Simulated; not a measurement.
# Hf on the Si site in SiO₂: how the atoms around it move

Hf on the Si site in SiO₂, a crystal with space group P3₁21: charge state −1, in a supercell of 72 atoms whose total spin moment was set to 1 μB. The atoms were relaxed with r²SCAN.

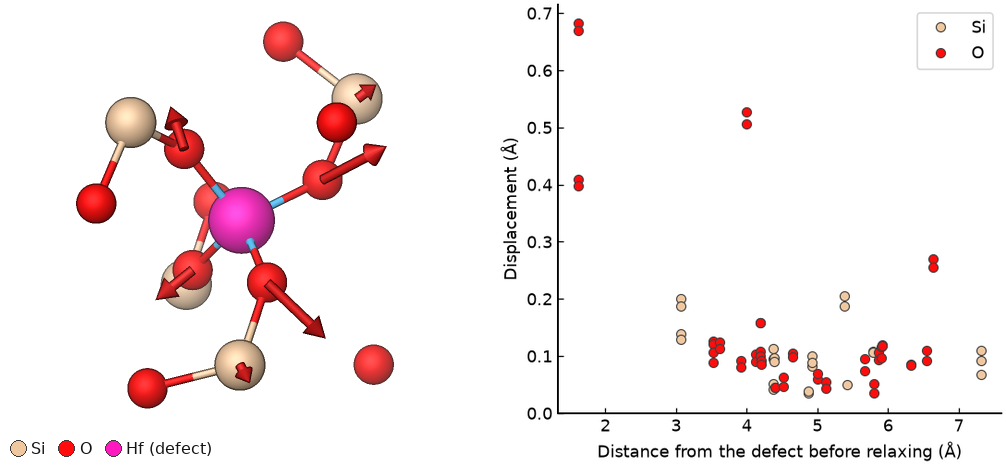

Left: the surroundings of the defect before relaxing, with arrows 2 times as long as the displacements. Right: how far each other atom moves.

The nearest neighbours of the Hf atom are four O. Their distance from it grows from 1.61 to 2.00 Å on average. Hf itself leaves the site's centre by 0.16 Å. The largest displacement of another atom is 0.68 Å; beyond 4.9 Å, half the shortest distance between a defect and its periodic image, no atom moves by more than 0.28 Å.

Measured cost: 10 min on 4 threads of Arm Neoverse V1, shared host (relaxation of atoms, r2SCAN, spin-polarised, HfSi23O48, 72 atoms, charge -1, k-mesh 1×1×1, cutoff 500 eV).
